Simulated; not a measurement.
## Geometry relaxation of Si₃N₄ (part 1 of 3)

System: Si₃N₄ (P31c, 28 atoms in the cell).
Method: DFT, r2SCAN, plane-wave PAW, default files, scalar-relativistic, no spin polarisation.

The structure derives from an entry of the Crystallography Open Database. It belongs to a series of runs on one base structure; here: functional r2SCAN, ions relaxed at fixed cell. Figures and captions count atoms from 1; the log counts them from 0 in places.

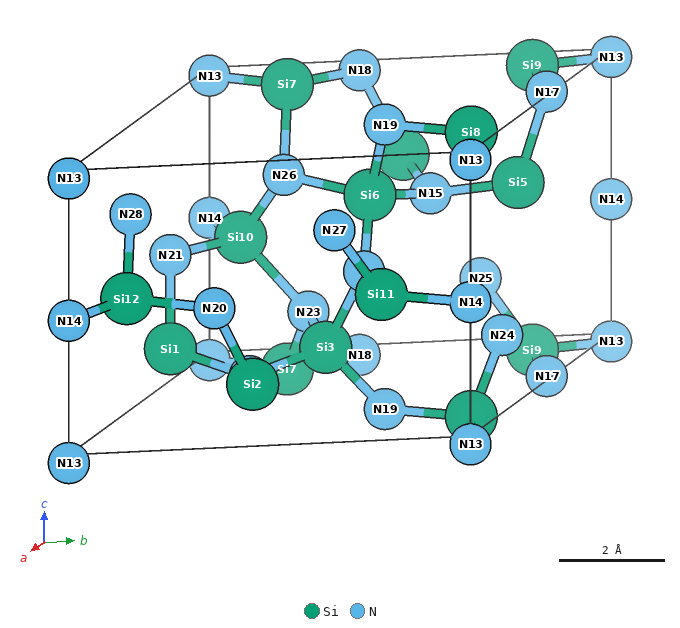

**Figure 1.** The starting structure (ball-and-stick view of the cell of the calculation, seen slightly off an axis; atoms are numbered from 1 in the order of the input).

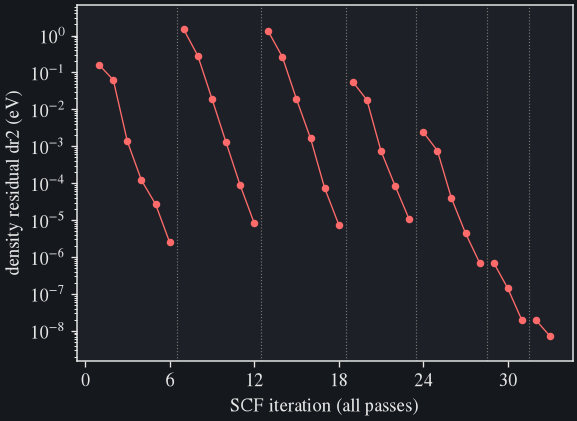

**Figure 2.** Convergence of the self-consistent field: density residual dr2 against the SCF iteration. Dotted lines part the SCF passes that the log prints in full.

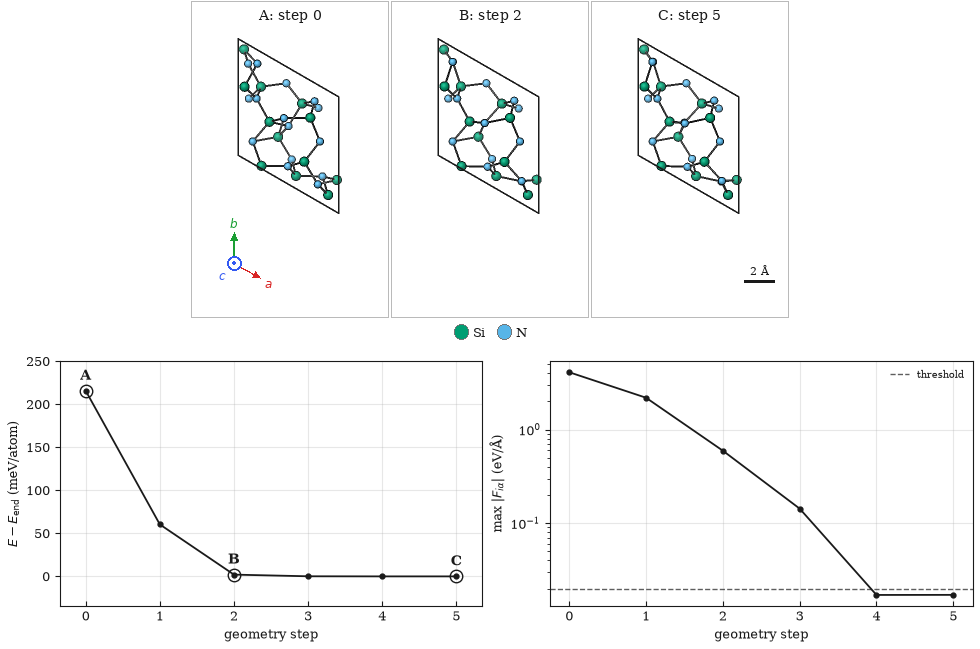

**Figure 3.** Frames of the relaxation (ball-and-stick view of the cell of the calculation (origin shifted), along the c axis) above the curves, on which the letters mark them (the first geometry is step 0 here and step 1 in the log).

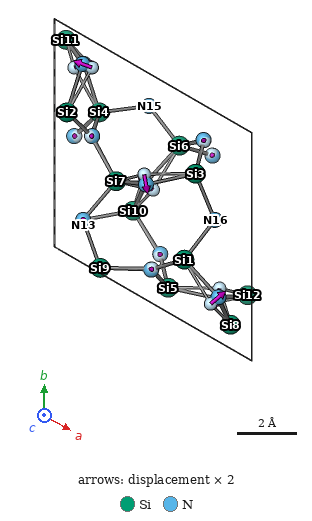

**Figure 4.** Start (faint) and end (solid) with the displacements as pink arrows, magnified 2 times (ball-and-stick view of the cell of the calculation (origin shifted), along the c axis). The largest moves, 0.35 Å, are those of N23, N24, N25, N26, N27 and N28. Largest moves by element: N 0.35 Å, Si 0.02 Å. The lattice vectors keep their values. Among the contacts that change: Si10–N23 1.930 → 1.739 Å, Si1–N17 1.644 → 1.739 Å, Si1–N21 1.825 → 1.751 Å, Si10–N21 1.766 → 1.742 Å. Among the angles that change: N22–Si11–N27 99.5° → 112.6°, N22–Si11–N25 116.0° → 104.6°, N14–Si11–N27 120.3° → 109.3°. The space group stays P31c (No. 159). The energy falls by 216 meV per atom in 5 geometry steps. Largest force component: 4.1 eV/Å at the start, 0.017 eV/Å at the end. (Atoms are counted from 1 in the order of the input.)

These pictures come from the run below.

**The input**
```yaml
crystal:
  lattice:
    - [7.765, 0.0, 0.0]
    - [-3.8825, 6.7246872604, 0.0]
    - [0.0, 0.0, 5.6275]
  atoms:
    - { symbol: Si, position: [0.5106, 0.0815, 0.1904] }
    - { symbol: Si, position: [0.9185, 0.4291, 0.1904] }
    - { symbol: Si, position: [0.5709, 0.4894, 0.1904] }
    - { symbol: Si, position: [0.0815, 0.5106, 0.6904] }
    - { symbol: Si, position: [0.4291, 0.9185, 0.6904] }
    - { symbol: Si, position: [0.4894, 0.5709, 0.6904] }
    - { symbol: Si, position: [0.1658, 0.252, 0.9832] }
    - { symbol: Si, position: [0.748, 0.9138, 0.9832] }
    - { symbol: Si, position: [0.0862, 0.8342, 0.9832] }
    - { symbol: Si, position: [0.252, 0.1658, 0.4832] }
    - { symbol: Si, position: [0.9138, 0.748, 0.4832] }
    - { symbol: Si, position: [0.8342, 0.0862, 0.4832] }
    - { symbol: "N", position: [0.0, 0.0, 0.971] }
    - { symbol: "N", position: [0.0, 0.0, 0.471] }
    - { symbol: "N", position: [0.3333333333, 0.6666666667, 0.634] }
    - { symbol: "N", position: [0.6666666667, 0.3333333333, 0.134] }
    - { symbol: "N", position: [0.3488, 0.9617, 0.978] }
    - { symbol: "N", position: [0.0383, 0.3871, 0.978] }
    - { symbol: "N", position: [0.6129, 0.6512, 0.978] }
    - { symbol: "N", position: [0.9617, 0.3488, 0.478] }
    - { symbol: "N", position: [0.3871, 0.0383, 0.478] }
    - { symbol: "N", position: [0.6512, 0.6129, 0.478] }
    - { symbol: "N", position: [0.3092, 0.3546, 0.23] }
    - { symbol: "N", position: [0.6454, 0.9546, 0.23] }
    - { symbol: "N", position: [0.0454, 0.6908, 0.23] }
    - { symbol: "N", position: [0.3546, 0.3092, 0.73] }
    - { symbol: "N", position: [0.9546, 0.6454, 0.73] }
    - { symbol: "N", position: [0.6908, 0.0454, 0.73] }
kpoints:
  mp_grid: { grid: [4, 4, 5] }
scf:
  occupations: { method: fermi_dirac, width: 0.01 }
hamiltonian:
  xc: r2scan
  pseudopotentials: { kind: paw }
output:
  forces: true
  stress: true
  populations: true
  efg:
    quadrupole_moments_barn: { "N": 0.02044 }
    contact_densities: true
relax:
  f_tol: 0.02
  max_steps: 60
```

Launched with:
```bash
dft run input.yaml --threads 4 --pin off --max-ram 8192MiB --backend cpu --events-out ev --progress --plain --runs-dir out
```

**Log**
```
Warning: output.stress: scf.convergence.dr2_threshold = 1e-7 eV (the SCF's general default) is looser than the 2.8e-9 eV advised for a printed stress (1e-10 eV for each atom of the cell: 28). What an SCF threshold leaves in a stress goes as its square root, and in the free energy as the threshold itself, and one threshold admits the most on a small cell: of the crystals measured, under no hybrid functional and no lock of the moments, on runs that ended without the residual-converged pass, on stresses that held no estimate of that error, the worst erred by over 100 MPa in a component at 1e-7 eV an atom and by under 5 at 1e-10. Every solve of this run answers to scf.convergence.dr2_threshold, and the tensor of one is reported: a single SCF on the reported geometry and on this run's grids (its basis.xc_grid and basis.ecutrho_ratio typed), with scf.convergence.dr2_threshold at 2.8e-9 eV or tighter, prints it and tightens no other solve. Else set scf.convergence.dr2_threshold to 2.8e-9 eV or tighter. The threshold is an SCF's pass mark: one that does not reach it within its budget of iterations ends unconverged, or closes short of it on a stop that the run arms, and scf.convergence.dr2_threshold's page says what that costs each kind of run
Engine: dft, aarch64-unknown-linux-gnu
Pseudopotentials: kind: paw
Pseudopotential: Si, paw, valence charge 4, recommended cutoff 500 eV (meta_gga), Si.paw
Pseudopotential: N, paw, valence charge 5, recommended cutoff 500 eV (meta_gga), N.paw
Functional definition: r2SCAN
  parameter k0 = 0.174
  parameter k1 = 0.065
  parameter a1 = 4.9479
  exchange = r2scan_x(k0 = k0, k1 = k1, a1 = a1)
  correlation = r2scan_c
Crystal: 28 atoms, lattice volume = 293.852 Å³
Basis set: ecut = 500 eV, 7479 PW (Γ), exchange–correlation on 240×240×180 points (64 copies of the dense FFT grid, shifted against one another)
Bands: 92, of which v1, the nominal top of the filled ones, is band 64 counted from 1 (63 counted from 0)
Symmetry: 6 space group operations
Space group: P31c (ITA 159), of the structure as read, at distance tolerance 6.6e-5 Å
k-points: 14 of 80 (time reversal used)
Non-local potential: Si, projectors of the file, l = 0: 2, l = 1: 2, l = 2: 2
Non-local potential: N, projectors of the file, l = 0: 2, l = 1: 2, l = 2: 1
PAW form: soft (Blöchl's): semilocal exchange-correlation on the pseudo side does not see the compensation charge
PAW frozen core: Si, regenerated for the run's functional (the file was generated under x = pbe(κ = 0.804, μ = 0.2195149727645171), c = pbe(β = 0.06672455060314922))
PAW frozen core: N, regenerated for the run's functional (the file was generated under x = pbe(κ = 0.804, μ = 0.2195149727645171), c = pbe(β = 0.06672455060314922))
PAW one-centre angular grid: Si, 302 points (default); XC on 160 Gauss nodes
PAW one-centre angular grid: N, 302 points (default); XC on 160 Gauss nodes
Initial density: superposition of atomic densities (neutral atoms: chi_scale 0, normalization atom), corrected by the library's trained network
Initial wavefunctions: pseudopotential atomic-orbital guess
Functional: x = r2scan, c = r2scan; τ floored in thin density (d = 2e-4 eV/Å³)
SCF iter   1: F=—  HF=-13854.832339 eV  |F-HF|=—  |Δ(HF+E_count)|=         —  Δρ=7.74e-3  dr2=1.60e-1  dr2_τ=2.88e0  ethr=1.77e-3  ⟨swp⟩=6.5  Hψ=6086  notcnv=0  defer=184
preconditioner: auto → Resta (q_TF=auto, 2.375 Å⁻¹)  ε∞=3.7  [insulator: Δε(μ)=4.793 eV  Ē_g=14.805 eV  σ=0.010 eV  W_gap=1.00  n_scr=58 (ndim 8)  ℏωp=24.5 eV  f_vac=0.022  D(μ)=0.00/eV (n_scr^D=0)  ε∞_Penn≈3.7]
SCF iter   2: F=—  HF=-13855.584757 eV  |F-HF|=—  |Δ(HF+E_count)|=   7.52e-1  Δρ=5.59e-3  dr2=6.27e-2  dr2_τ=1.60e-3  ethr=1.25e-4  ⟨swp⟩=3.0  Hψ=2552  notcnv=0  defer=306
SCF iter   3: F=—  HF=-13855.577618 eV  |F-HF|=—  |Δ(HF+E_count)|=   7.14e-3  Δρ=8.42e-4  dr2=1.35e-3  dr2_τ=3.45e-4  ethr=4.90e-5  ⟨swp⟩=2.0  Hψ=1764  notcnv=0  defer=306
SCF iter   4: F=—  HF=-13855.577767 eV  |F-HF|=—  |Δ(HF+E_count)|=   1.48e-4  Δρ=2.27e-4  dr2=1.20e-4  dr2_τ=1.84e-5  ethr=1.05e-6  ⟨swp⟩=2.0  Hψ=1964  notcnv=0  defer=306
SCF iter   5: F=—  HF=-13855.577787 eV  |F-HF|=—  |Δ(HF+E_count)|=   2.08e-5  Δρ=9.76e-5  dr2=2.71e-5  dr2_τ=3.91e-6  ethr=9.38e-8  ⟨swp⟩=2.0  Hψ=1899  notcnv=0  defer=306
SCF iter   6: F=-13855.577792 eV  HF=-13855.577791 eV  |F-HF|=4.07e-7  |Δ(HF+E_count)|=   4.07e-6  Δρ=2.49e-5  dr2=2.51e-6  dr2_τ=1.18e-7  ethr=7.81e-9  ⟨swp⟩=4.6  Hψ=4042  notcnv=0
SCF 1 converged in 6 iterations: F = -13855.577792 eV  dr2 = 2.51e-6
  greatest PAW one-centre occupation: 0.804 electrons in one spin orbital (limit 2), on the N atom at site 22 (counted from 0), in its partial waves of l = 0
relax step   1: F+E_penalty+E_count = -13855.57779185 eV  Δ(F+E_penalty+E_count) = +0.000e0 eV  max|allowed force component| = 4.096e0 eV/Å  Δτ_max = 0.0000 Å  (6 SCF iters, dr2 threshold 1.00e-5 eV, accepted)
Initial density: handed on by an earlier stage of this run
Initial wavefunctions: those handed on with the density
iter 1 solved again at ethr=1.15e-3 eV; its pass at ethr=3.10e-3 eV (dr2=1.47e0 eV) is discarded
SCF iter   1: F=—  HF=-13859.906786 eV  |F-HF|=—  |Δ(HF+E_count)|=         —  Δρ=2.17e-2  dr2=1.46e0  dr2_τ=4.51e0  ethr=1.15e-3  ⟨swp⟩=1.0  Hψ=5595  notcnv=0  defer=223
preconditioner: auto → Resta (q_TF=auto, 2.375 Å⁻¹)  ε∞=3.6  [insulator: Δε(μ)=5.191 eV  Ē_g=15.135 eV  σ=0.010 eV  W_gap=1.00  n_scr=58 (ndim 8)  ℏωp=24.5 eV  f_vac=0.027  D(μ)=0.00/eV (n_scr^D=0)  ε∞_Penn≈3.6]
SCF iter   2: F=—  HF=-13860.006635 eV  |F-HF|=—  |Δ(HF+E_count)|=   9.98e-2  Δρ=9.55e-3  dr2=2.83e-1  dr2_τ=1.68e-2  ethr=1.14e-3  ⟨swp⟩=2.9  Hψ=1857  notcnv=0  defer=224
SCF iter   3: F=—  HF=-13859.927867 eV  |F-HF|=—  |Δ(HF+E_count)|=   7.88e-2  Δρ=2.87e-3  dr2=1.95e-2  dr2_τ=4.48e-3  ethr=2.21e-4  ⟨swp⟩=2.8  Hψ=1733  notcnv=0  defer=305
SCF iter   4: F=—  HF=-13859.925030 eV  |F-HF|=—  |Δ(HF+E_count)|=   2.84e-3  Δρ=7.94e-4  dr2=1.29e-3  dr2_τ=6.61e-5  ethr=1.53e-5  ⟨swp⟩=2.9  Hψ=2118  notcnv=0  defer=307
SCF iter   5: F=—  HF=-13859.925397 eV  |F-HF|=—  |Δ(HF+E_count)|=   3.66e-4  Δρ=1.95e-4  dr2=8.90e-5  dr2_τ=1.72e-5  ethr=1.01e-6  ⟨swp⟩=2.0  Hψ=1894  notcnv=0  defer=307
SCF iter   6: F=-13859.925412 eV  HF=-13859.925412 eV  |F-HF|=6.16e-7  |Δ(HF+E_count)|=   1.50e-5  Δρ=5.70e-5  dr2=8.35e-6  dr2_τ=1.29e-6  ethr=6.96e-8  ⟨swp⟩=4.0  Hψ=3996  notcnv=0
SCF 2 converged in 6 iterations: F = -13859.925412 eV  dr2 = 8.35e-6
  greatest PAW one-centre occupation: 0.800 electrons in one spin orbital (limit 2), on the N atom at site 13 (counted from 0), in its partial waves of l = 0
relax step   2: F+E_penalty+E_count = -13859.92541221 eV  Δ(F+E_penalty+E_count) = -4.348e0 eV  max|allowed force component| = 2.188e0 eV/Å  Δτ_max = 0.1747 Å  (6 SCF iters, dr2 threshold 1.00e-4 eV, accepted)
iter 1 solved again at ethr=1.01e-3 eV; its pass at ethr=3.10e-3 eV (dr2=1.30e0 eV) is discarded
SCF iter   1: F=—  HF=-13861.464590 eV  |F-HF|=—  |Δ(HF+E_count)|=         —  Δρ=2.03e-2  dr2=1.30e0  dr2_τ=4.04e0  ethr=1.01e-3  ⟨swp⟩=1.0  Hψ=5675  notcnv=0  defer=210
preconditioner: auto → Resta (q_TF=auto, 2.375 Å⁻¹)  ε∞=3.6  [insulator: Δε(μ)=5.314 eV  Ē_g=15.333 eV  σ=0.010 eV  W_gap=1.00  n_scr=58 (ndim 8)  ℏωp=24.5 eV  f_vac=0.030  D(μ)=0.00/eV (n_scr^D=0)  ε∞_Penn≈3.6]
SCF iter   2: F=—  HF=-13861.635375 eV  |F-HF|=—  |Δ(HF+E_count)|=   1.71e-1  Δρ=9.41e-3  dr2=2.64e-1  dr2_τ=1.01e-2  ethr=1.01e-3  ⟨swp⟩=2.7  Hψ=1805  notcnv=0  defer=210
SCF iter   3: F=—  HF=-13861.559981 eV  |F-HF|=—  |Δ(HF+E_count)|=   7.54e-2  Δρ=2.85e-3  dr2=1.90e-2  dr2_τ=4.71e-3  ethr=2.06e-4  ⟨swp⟩=3.0  Hψ=1830  notcnv=0  defer=305
SCF iter   4: F=—  HF=-13861.558251 eV  |F-HF|=—  |Δ(HF+E_count)|=   1.73e-3  Δρ=8.67e-4  dr2=1.64e-3  dr2_τ=6.84e-5  ethr=1.48e-5  ⟨swp⟩=3.1  Hψ=2210  notcnv=0  defer=309
SCF iter   5: F=—  HF=-13861.558840 eV  |F-HF|=—  |Δ(HF+E_count)|=   5.89e-4  Δρ=1.76e-4  dr2=7.42e-5  dr2_τ=1.33e-5  ethr=1.28e-6  ⟨swp⟩=2.4  Hψ=1942  notcnv=0  defer=309
SCF iter   6: F=-13861.558860 eV  HF=-13861.558859 eV  |F-HF|=1.18e-6  |Δ(HF+E_count)|=   1.82e-5  Δρ=5.67e-5  dr2=7.59e-6  dr2_τ=1.16e-6  ethr=5.80e-8  ⟨swp⟩=4.0  Hψ=3925  notcnv=0
SCF 3 converged in 6 iterations: F = -13861.558860 eV  dr2 = 7.59e-6
  greatest PAW one-centre occupation: 0.800 electrons in one spin orbital (limit 2), on the N atom at site 15 (counted from 0), in its partial waves of l = 0
relax step   3: F+E_penalty+E_count = -13861.55885984 eV  Δ(F+E_penalty+E_count) = -1.633e0 eV  max|allowed force component| = 5.946e-1 eV/Å  Δτ_max = 0.1642 Å  (6 SCF iters, dr2 threshold 1.00e-4 eV, accepted)
SCF iter   1: F=—  HF=-13861.618324 eV  |F-HF|=—  |Δ(HF+E_count)|=         —  Δρ=4.80e-3  dr2=5.57e-2  dr2_τ=2.49e-1  ethr=7.19e-4  ⟨swp⟩=4.0  Hψ=2749  notcnv=0  defer=312
preconditioner: auto → Resta (q_TF=auto, 2.375 Å⁻¹)  ε∞=3.6  [insulator: Δε(μ)=5.343 eV  Ē_g=15.341 eV  σ=0.010 eV  W_gap=1.00  n_scr=58 (ndim 8)  ℏωp=24.5 eV  f_vac=0.030  D(μ)=0.00/eV (n_scr^D=0)  ε∞_Penn≈3.6]
SCF iter   2: F=—  HF=-13861.617717 eV  |F-HF|=—  |Δ(HF+E_count)|=   6.07e-4  Δρ=2.72e-3  dr2=1.80e-2  dr2_τ=3.23e-4  ethr=4.35e-5  ⟨swp⟩=3.1  Hψ=2333  notcnv=0  defer=312
SCF iter   3: F=—  HF=-13861.613013 eV  |F-HF|=—  |Δ(HF+E_count)|=   4.70e-3  Δρ=6.25e-4  dr2=7.46e-4  dr2_τ=2.09e-4  ethr=1.41e-5  ⟨swp⟩=3.1  Hψ=1891  notcnv=0  defer=312
SCF iter   4: F=—  HF=-13861.613066 eV  |F-HF|=—  |Δ(HF+E_count)|=   5.22e-5  Δρ=2.24e-4  dr2=8.49e-5  dr2_τ=5.62e-6  ethr=5.83e-7  ⟨swp⟩=2.0  Hψ=1883  notcnv=0  defer=312
SCF iter   5: F=-13861.613114 eV  HF=-13861.613119 eV  |F-HF|=4.87e-6  |Δ(HF+E_count)|=   5.30e-5  Δρ=5.63e-5  dr2=1.06e-5  dr2_τ=1.37e-6  ethr=2.04e-8  ⟨swp⟩=5.0  Hψ=4213  notcnv=0
SCF 4 converged in 5 iterations: F = -13861.613114 eV  dr2 = 1.06e-5
relax step   4: F+E_penalty+E_count = -13861.61311367 eV  Δ(F+E_penalty+E_count) = -5.425e-2 eV  max|allowed force component| = 1.430e-1 eV/Å  Δτ_max = 0.0404 Å  (5 SCF iters, dr2 threshold 2.61e-5 eV, accepted)
```

Timing: the run behind this (28 atoms in its input) took 1.7 min of wall time on 4 threads of Arm Neoverse V2, with a peak memory of 1.8 GiB. The host was shared, so the time is rough. The program was a development build.
